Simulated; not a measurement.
# V_N in GaN (F-43m), charge 0, part 2 of 2

Wanted: the geometry of V_N at charge 0 in GaN (F-43m), and the states that it brings. We take a cell of 54 host atoms with 1 N taken out.

Plane-wave PAW DFT, r2SCAN; relaxation and single points of a defect supercell.

So far: The starting structure; Relaxing the atoms, r2SCAN.

## Step 2: Relaxing the atoms, r2SCAN (continued)

Level of this step: plane-wave PAW DFT, r2SCAN; relaxation of all atoms of a defect supercell; PAW set soft_1.

The steps of the relaxation:

```
step  energy less that of the first step (eV)  largest force component (eV/Å)
   1                                   0.0000                          1.6945
   2                                  -0.8120                          0.9576
   3                                  -1.1647                          0.0649
   4                                  -1.1623                          0.0973
   5                                  -1.1651                          0.0651
   6                                  -1.1671                          0.0148
   7                                  -1.1674                          0.0195
   8                                  -1.1679                          0.0278
   9                                  -1.1719                          0.0718
  10                                  -1.1850                          0.0810
  11                                  -1.1970                          0.1286
  12                                  -1.2005                          0.0539
  13                                  -1.2026                          0.0094
  14                                  -1.2026                          0.0094
```

Relaxation step 4 was tried and not accepted.

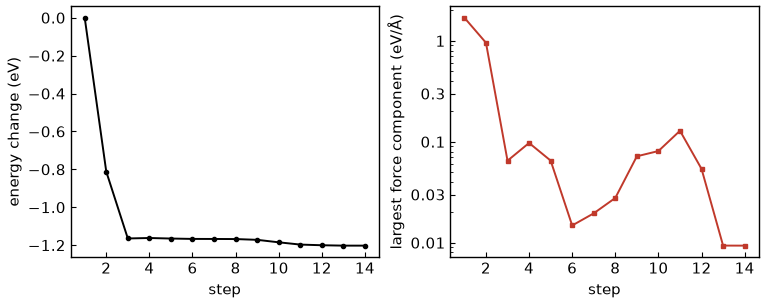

Energy and largest force along the relaxation.

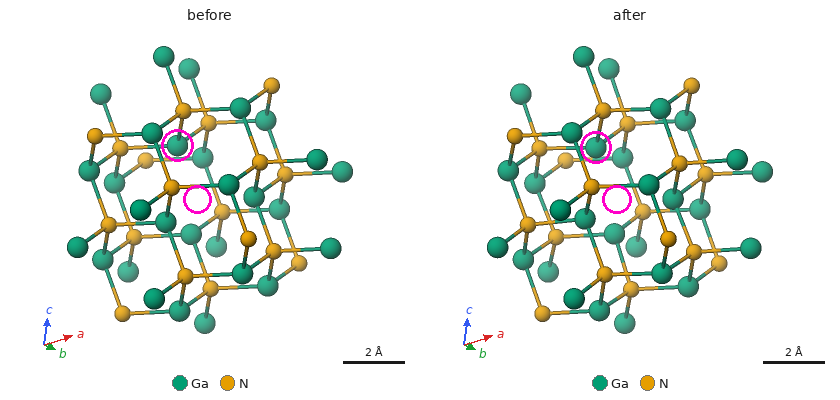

Before and after: the atoms that start within 5 Å of the centre. Ga28, which moves most, is ringed if it is among them. A ring with no atom in it marks the empty centre.

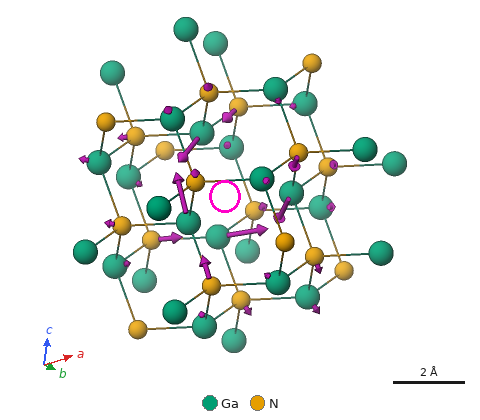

Displacements in the relaxation from the typed sites near the centre, exaggerated, the mean shift taken out; the longest in the cell stands for 0.12 Å. A ring marks the centre wherever it is empty.

The atoms that moved most (Å, from the sites as typed, ahead of the random displacement, the mean shift of all atoms taken out):

| atom | dx | dy | dz | length |
| --- | --- | --- | --- | --- |
| Ga28 | -0.079 | -0.078 | -0.051 | 0.122 |
| Ga44 | 0.078 | -0.077 | 0.052 | 0.121 |
| Ga32 | -0.077 | 0.077 | 0.052 | 0.121 |
| Ga27 | 0.076 | 0.076 | -0.053 | 0.120 |
| N26 | 0.042 | 0.042 | -0.035 | 0.069 |
| N29 | -0.042 | -0.042 | -0.035 | 0.069 |
| N39 | 0.042 | -0.042 | 0.035 | 0.069 |
| N16 | -0.042 | 0.042 | 0.035 | 0.069 |

The largest force component ends at 0.0094 eV/Å, within the tolerance of 0.02 eV/Å. The energy fell by 1.20 eV, counted from the randomly displaced start.

The atoms nearest to the centre after the run:

| atom | distance (Å) |
| --- | --- |
| Ga28 | 1.880 |
| Ga44 | 1.893 |
| Ga27 | 1.896 |
| Ga32 | 1.896 |
| N29 | 3.113 |
| N39 | 3.120 |
| N16 | 3.124 |
| N26 | 3.129 |

## Step 3: Single point on the relaxed structure

This run also reports how far each state near the gap is spread, and the spin density at the nuclei.

q0_M1.point/input.yaml reads:

```yaml
crystal:
  checkpoint: "../q0_M1.relax.run"
  host: checkpoint
basis:
  ecutwfc: 500
  xc_grid: 2
hamiltonian:
  xc: r2scan
  pseudopotentials: { kind: paw, paw: { folder: soft_1 } }
kpoints:
  mp_grid: { grid: [2, 2, 2], shift: [0.5, 0.5, 0.5] }
magnetization:
  spin_polarized: true
  initial_magnetization: 1
  spin_locking: { lock_magnetization: hard }
scf:
  occupations: { method: fixed }
  max_iter: 60
output:
  forces: true
  eigenvalues: true
  charged_corrections:
    epsilon: 6.0
    static_epsilon: 10.56
    defect_position: [0.416667, 0.416667, 0.416667]
  eigenstates: { localisation: true }
  populations: true
  efg: {}
  band_densities: [{ bands: [v1, v1] }, { bands: [c1, c1] }]
  write_density: true
  write_potential: true
  volumetric_format: npy
checkpoint:
  read: "../q0_M1.relax.run"
  write: "../q0_M1.point.run"
  compress: false
  write_wavefunctions: false
  write_every: 100000
```

Run with:

```console
dft run input.yaml --threads 4 --pin off --max-ram 15073MiB --backend cpu --events-out ev --progress --plain --runs-dir out
```

Numbers of over 12 decimals in the logs are rounded to 6 here.

What it wrote:

```text
[...]
crystal.checkpoint: the structure is that of <dir>, a `relax` run, at its step 14: its result, under r2scan at a charge of 0 e; 53 atoms read, 0 with a starting moment; crystal.structure_sha256 for this input is
[...]
Crystal: 53 atoms, lattice volume = 614.353 Å³
Basis set: ecut = 500 eV, 15593 PW (Γ), exchange–correlation on 144×144×144 points (8 copies of the dense FFT grid, shifted against one another)
Bands: 294, of which v1, the nominal top of the filled ones, is band 241 counted from 1 (240 counted from 0)
Symmetry: 1 space group operations
[...]
k-points: 4 of 8 (time reversal used)
[...]
Stability of the state it starts from, as read at its close in the collinear treatment: not read, because the mixer in use, unlike msr1, does not test its closes by its own steps (another_mixer); its run was given moments
Starting moments: Σ|m| = 1 μB on 53 of 53 sites; this step starts from the density that it was given
[...]
SCF iter   1: F=—  HF=-112373.141708 eV  |F-HF|=—  |Δ(HF+E_count)|=         —  Δρ=8.16e-7 (↑7.96e-7 ↓8.16e-7)  dr2=8.87e-9  dr2_τ=2.59e-11  dr2_m=1.09e-11  M=1.000 μB ∫|m|=1.134 μB  β_m=1.20  ethr=5.85e-12  ⟨swp⟩=3.4  Hψ=5812  notcnv=0
[...]
SCF iter   2: F=-112373.141708 eV  HF=-112373.141708 eV  |F-HF|=9.75e-10  |Δ(HF+E_count)|=   1.09e-9  Δρ=6.07e-7 (↑6.07e-7 ↓6.02e-7)  dr2=5.22e-9  dr2_τ=1.55e-11  dr2_m=1.64e-12  M=1.000 μB ∫|m|=1.134 μB  ethr=1.84e-12  ⟨swp⟩=5.0  Hψ=8790  notcnv=0
SCF 1 converged in 2 iterations: F = -112373.141708 eV  dr2 = 5.22e-9
[...]
this state was not tested for a lower state beside it, because the mixer in use, unlike msr1, does not test its closes by its own steps (another_mixer; see scf.mixing.algorithm and scf.lower_state_search)
SCF converged after 2 iterations
Magnetization: 1.0000 μB (241.0000 up, 240.0000 down)
Absolute magnetization: 1.1235 μB (∫|ρ↑−ρ↓|, with the PAW one-centre terms)
[...]
Per-site moments (μB) at R_I (Å): [(0.000184939, 0.802742), (0.00211871, 0.801825), (0.000751198, 0.801825), [... 50 left out ...]
Free energy (F): -112373.141708 eV
[...]
Internal energy: -112373.141708 eV  (E = F + TS)
E sigma→0 (E₀):  -112373.141708 eV
Fermi energy:    11.695008 (↑ 11.695008, ↓ 9.169882) eV
[...]
--- Forces (eV/Å), atoms counted from 1 ---
  atom   1  Ga    -0.00061999    -0.00043251    -0.00286548
  atom   2  N      0.00085207     0.00224458     0.00000341
  [... 9 atoms left out ...]
  atom  12  N      0.00182405     0.00388410     0.00543985
  [... 3 atoms left out ...]
  atom  16  N      0.00146118    -0.00439050    -0.00462231
  [... 7 atoms left out ...]
  atom  24  N      0.00333759    -0.00147896     0.00932732
  [... 1 atom left out ...]
  atom  26  N     -0.00086025    -0.00516799     0.00518442
  atom  27  Ga     0.00386694     0.00876671    -0.00853475
  atom  28  Ga    -0.00087158    -0.00667528    -0.00722386
  atom  29  N     -0.00195968     0.00084438     0.00483650
  [... 2 atoms left out ...]
  atom  32  Ga    -0.00073817     0.00774108     0.00678748
  [... 6 atoms left out ...]
  atom  39  N     -0.00341427     0.00428849    -0.00568122
  [... 4 atoms left out ...]
  atom  44  Ga     0.00299326    -0.00669476     0.00638309
  [... 9 atoms left out ...]
  max |Σ_I F_I| component: 2.87e-3 eV/Å
--- PAW observables at the nuclei: V_zz in 10²¹ V/m², potentials from the cell's mean, atoms counted from 1 ---
  [... 22 lines on atoms farther from the defect left out ...]
  atom  12  N  V_zz =    +0.750074   η = 0.2699   by run symmetry: allowed
            electrostatic potential = -517.745960 V   contact ρ = 1412.715303 e/Å³   contact ρ_s (e/Å³): all electrons +0.493472, valence +0.512731
  [... 6 lines on atoms farther from the defect left out ...]
  atom  16  N  V_zz =    +1.522275   η = 0.0802   by run symmetry: allowed
[...]
atom  24  N  V_zz =    +0.747392   η = 0.2723   by run symmetry: allowed
[...]
atom  26  N  V_zz =    +1.597563   η = 0.0309   by run symmetry: allowed
[...]
atom  27  Ga V_zz =    +6.948624   η = 0.4857   by run symmetry: allowed
[...]
atom  28  Ga V_zz =    +6.805209   η = 0.4984   by run symmetry: allowed
[...]
atom  29  N  V_zz =    +1.608388   η = 0.0423   by run symmetry: allowed
[...]
atom  32  Ga V_zz =    +6.778906   η = 0.4757   by run symmetry: allowed
[...]
atom  39  N  V_zz =    +1.522424   η = 0.0816   by run symmetry: allowed
[...]
atom  44  Ga V_zz =    +6.781368   η = 0.4744   by run symmetry: allowed
[...]
--- Band table (eV; the first three rows and the last of 8) ---
[...]
[... further k-points left out ...]
--- Löwdin populations: 53 sites ---
  site symbol       q [e]    m [muB]
     0     Ga     12.1643     0.0007
     1      N      5.8055     0.0023
  [... 9 atoms left out ...]
    11      N      5.7973     0.0363
  [... 3 atoms left out ...]
    15      N      5.7866    -0.0027
  [... 7 atoms left out ...]
    23      N      5.7974     0.0363
  [... 1 atom left out ...]
    25      N      5.7859    -0.0028
    26     Ga     12.3910     0.1337
    27     Ga     12.3965     0.1460
    28      N      5.7860    -0.0019
  [... 2 atoms left out ...]
    31     Ga     12.3959     0.1474
  [... 6 atoms left out ...]
    38      N      5.7866    -0.0027
  [... 4 atoms left out ...]
    43     Ga     12.3958     0.1469
  [... 9 atoms left out ...]
  spilling = 0.001649 (of n_electrons = 481.000000)
--- Band densities, each state counted as filled ---
  window                                       electrons  max residual (eV)  cut levels
  bands: [v1, v1]                    1.000000 + 1.000000             1.3e-5           0
  bands: [c1, c1]                    1.000000 + 1.000000             1.2e-5           0
```

Run time: 71 s. Hardware: 4 threads of Intel Xeon 6975P-C (Granite Rapids), shared host; peak memory 4.7 GiB.

From eigenstates.tsv, first k-point; energies on the run's zero. The participation number counts the atoms that a state is spread over, of 53; bands count from 0.

```
spin  band  energy (eV)  occupation  participation  largest share on  share
down   234        8.541        1.00           32.0               N16   0.05
down   235        8.729        1.00           32.0               N53   0.05
down   236        8.741        1.00           32.2               N16   0.05
down   237        8.837        1.00           28.3              Ga28   0.07
down   238        9.156        1.00           30.4               N18   0.05
down   239        9.161        1.00           30.9               N37   0.05
down   240       12.158        0.00           30.8              Ga27   0.12
down   241       12.751        0.00           22.7              Ga27   0.12
down   242       12.943        0.00           11.7              Ga28   0.23
down   243       13.084        0.00           10.4              Ga44   0.19
down   244       13.914        0.00           48.7              Ga32   0.03
  up   235        8.704        1.00           32.5               N53   0.05
  up   236        8.719        1.00           34.9               N39   0.05
  up   237        8.741        1.00           37.0               N29   0.04
  up   238        9.139        1.00           30.0               N18   0.05
  up   239        9.142        1.00           30.5               N37   0.05
  up   240       11.695        1.00           13.2              Ga27   0.17
  up   241       12.342        0.00           33.7              Ga28   0.10
  up   242       12.816        0.00           18.2              Ga28   0.15
  up   243       12.950        0.00            9.9              Ga44   0.19
  up   244       13.785        0.00           44.0              Ga32   0.05
  up   245       14.007        0.00           49.7              Ga13   0.03
```

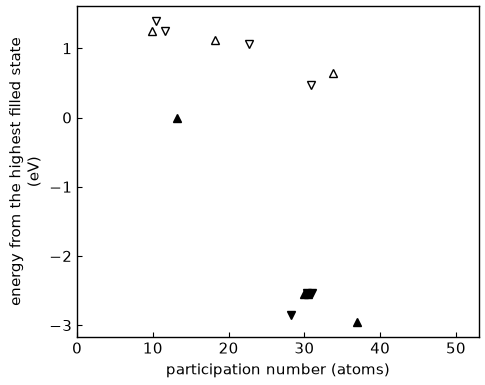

States next to the filling edge at the first k-point: energy against spread. Filled marks are occupied, open marks empty; triangles up and down are the spins.

Under r2SCAN at the first k-point of a 2×2×2 shifted mesh, the highest filled state is spin up, spread over 13 of 53 atoms, and the lowest empty one, 0.46 eV above it, is spin down, spread over 31 of 53 atoms.

Valence electrons by atom (Löwdin), nearest atoms first, with the excess over far atoms of the same element, which can also hold differences between inequivalent host sites (the log counts sites from 0):

| atom | distance from the centre (Å) | electrons | excess |
| --- | --- | --- | --- |
| Ga28 | 1.88 | 12.397 | 0.231 |
| Ga44 | 1.89 | 12.396 | 0.230 |
| Ga27 | 1.90 | 12.391 | 0.225 |
| Ga32 | 1.90 | 12.396 | 0.230 |
| N29 | 3.11 | 5.786 | -0.020 |
| N39 | 3.12 | 5.787 | -0.019 |
| N16 | 3.12 | 5.787 | -0.019 |
| N26 | 3.13 | 5.786 | -0.020 |

The atoms' spheres hold 0.42 of the 1 μB, none over 0.04 μB.

Contact couplings A = (2/3) μ0 ge μB gN μN ρs / (2S h), for each element's most abundant magnetic isotope:

| atom | isotope | distance from the centre (Å) | contact spin density (e/Å³) | A (MHz) |
| --- | --- | --- | --- | --- |
| Ga32 | 69Ga | 1.90 | 5.03 | 802.4 |
| Ga44 | 69Ga | 1.89 | 5.02 | 799.6 |
| Ga28 | 69Ga | 1.88 | 4.88 | 777.4 |
| Ga27 | 69Ga | 1.90 | 4.62 | 736.0 |
| Ga7 | 69Ga | 4.89 | 0.710 | 113.2 |
| Ga19 | 69Ga | 4.89 | 0.709 | 113.1 |
| Ga21 | 69Ga | 4.90 | 0.588 | 93.8 |
| Ga9 | 69Ga | 4.90 | 0.588 | 93.7 |
| Ga3 | 69Ga | 4.90 | 0.218 | 34.8 |
| N22 | 14N | 3.20 | 0.505 | 24.2 |

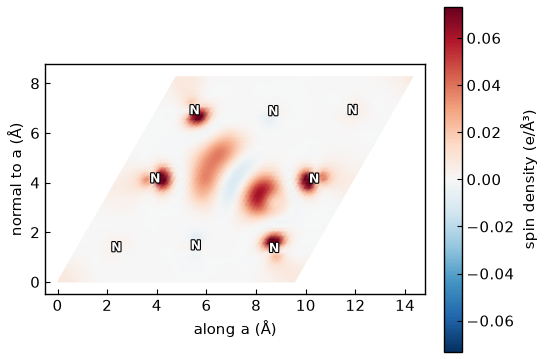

Spin density in the ac plane at fractional y = 0.417, through the centre, with atoms of N within 0.45 Å of it.

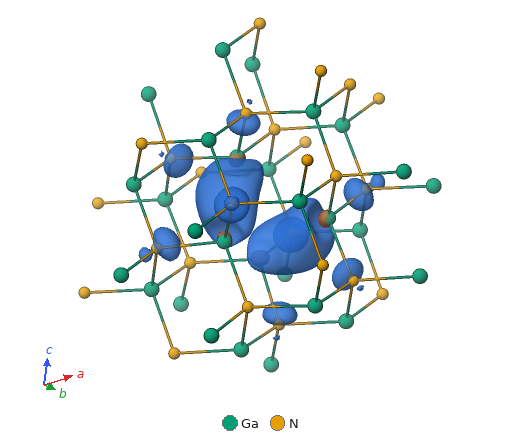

Surfaces of spin density = ±0.023 e/Å³, which hold about 50 % of the integral of its size. The two colours are the two signs. Atoms within 5.5 Å of the centre are drawn.

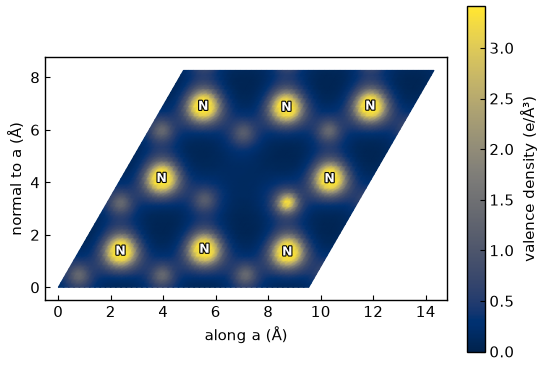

Valence density in the ac plane at fractional y = 0.417, through the centre, with atoms of N within 0.45 Å of it. It is the smooth field of the valence electrons, not physical close to the nuclei.

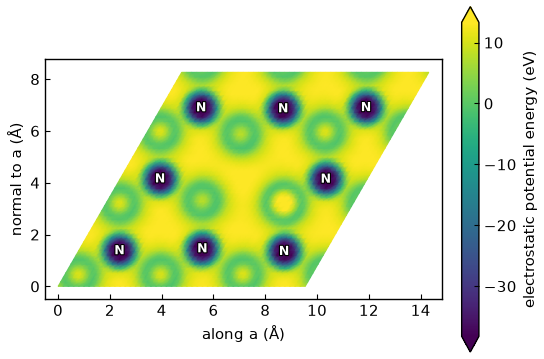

Electrostatic potential energy in the ac plane at fractional y = 0.417, through the centre, with atoms of N within 0.45 Å of it. With pseudopotentials it is smooth inside the atoms' cores, unlike the true potential.

From the caveats of place-levels on the r2SCAN run of this state at a 2×2×2 shifted mesh, each cut to its opening words:

- charge 0 (1 μB): its alignment with the host at atomic sites is doubtful: the mean over the far sites moves by -0.0563 eV from their farther parts to their nearer, more than [...]
- charge 0 (1 μB): flagged: stability check not made

## Step 4: Summary of results

| Quantity | Value |
| --- | --- |
| charge | 0 |
| total moment | 1.00 μB, locked in the input |
| energy gained in the first finished relaxation of this state as set up | 1.20 eV, from the randomly displaced start |
| largest displacement from the ideal sites | 0.12 Å |
| atoms nearest to the centre | Ga 1.88, Ga 1.89, Ga 1.90, Ga 1.90, N 3.11, N 3.12, N 3.12, N 3.13 Å |
| highest filled state at the first k-point | spin up, spread over 13 of 53 atoms |
| lowest empty state at the first k-point | 0.46 eV above it, spin down, spread over 31 of 53 atoms |
| largest contact hyperfine coupling | 802 MHz (69Ga, Ga32) |

At charge 0 the cell relaxes by 1.20 eV from its start (a figure that depends in part on that start) in its first finished relaxation; after the last one (r2SCAN) atoms stand up to 0.12 Å from the ideal sites; at the first k-point the highest filled state is spread over 13 of 53 atoms and the lowest empty one lies 0.46 eV above it. place-levels (r2SCAN) holds charge 0 at 1 μB, and puts (+1/0) at 2.39 eV and (0/−1) at 2.64 eV (with band filling) above the valence top, with a gap of 2.17 eV. The energy fell by 1.203 eV from the randomly displaced start; against the sites as typed, Ga28 ends farthest off, by 0.12 Å, once the mean shift is taken out. What this leaves open: r2SCAN makes the gap too small and tends to spread out bound carriers.

[Logs are printed without paths, hosts, clocks, repeated set-up lines and the standing remarks that a program may print on its own settings, such as how far it seeks lower states.]

[Hosts, paths, dates, database ids (printed as entryN), source tags and the programs' standing remarks are cut or masked in the printed files.]

[A defect's name tells the site on which it was built; relaxed atoms can leave that site.]

[For some hosts the program warned that the k-mesh of the response run may be too coarse for force constants and the static dielectric constant; such warnings are not shown here.]
